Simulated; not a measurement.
This input was run:

```
crystal:
  lattice:
    - [3.9289113501, 0.0, 0.0]
    - [0.0, 3.9289113501, 0.0]
    - [0.0, 0.0, 3.9289113501]
  atoms:
    - { symbol: Cr, position: [0.0, 0.0, 0.0], spin: 3.86 }
    - { symbol: Si, position: [0.5, 0.5, 0.5] }
    - { symbol: B, position: [0.5, 0.0, 0.5] }
    - { symbol: B, position: [0.5, 0.5, 0.0] }
    - { symbol: B, position: [0.0, 0.5, 0.5] }
basis:
  ecutwfc: 420
kpoints:
  mp_grid: { grid: [10, 10, 10] }
  band_path:
    path:
      - [[0.0, 0.0, 0.0], [0.0, 0.5, 0.0], [0.5, 0.5, 0.0], [0.0, 0.0, 0.0], [0.5, 0.5, 0.5], [0.0, 0.5, 0.0]]
      - [[0.5, 0.5, 0.5], [0.5, 0.5, 0.0]]
    npoints: 14
hamiltonian:
  xc: pbe
scf:
  occupations: { method: gaussian, width: 0.1 }
  n_extra_bands: 12
output:
  forces: true
  stress: true
  eigenvalues: true
  populations: true
  dos: { projected: true, de: 0.02, nscf_kmesh: { grid: [12, 12, 12] } }
  bader: true
  write_density: true
  write_potential: true
  elf: true
  volumetric_format: npy
magnetization:
  spin_polarized: true
checkpoint:
  read: start.run
  write: ck
  compress: false
  write_wavefunctions: false
  write_every: 100000
```

Launched with:
```bash
dft run input.yaml --threads 1 --pin off --max-ram 2560MiB --backend cpu --events-out ev --progress --plain --runs-dir out
```

What does the calculation give for the electronic structure?

It is a metal. The density of states at the Fermi level is about 2.7 per eV and cell (mean within 0.25 eV), or 0.53 per atom. By projected weight, the states within 0.3 eV of the Fermi level are Cr 3d (40 %), B 2p (40 %) and B 2s (15 %). At the Fermi level spin up gives about 1.9 and spin down about 0.81 states per eV, a polarisation (up − down)/(up + down) of about 0.4. The two spin channels differ: the cell has a net moment of 3.6 μB, with spin up in the majority.

The structure is an invented one, so it need not be a known or stable phase.

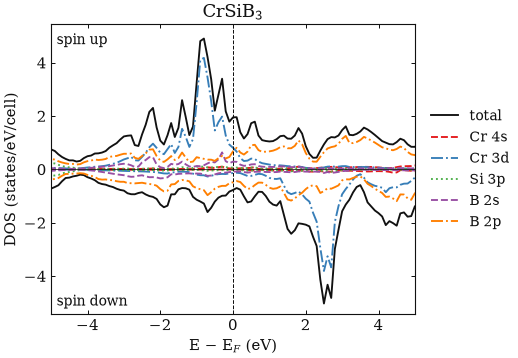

Density of states. Energies are counted from the Fermi level. The partial curves are projected on Löwdin-orthogonalised atomic shells. Spin-down states are drawn negative.

Time and hardware: the calculation behind this (5 atoms in its input, 3 SCF iterations) took 72 s (wall time) on one thread of Arm Neoverse V1, with a peak memory of 0.42 GiB. The host was shared, and the program was a development build.
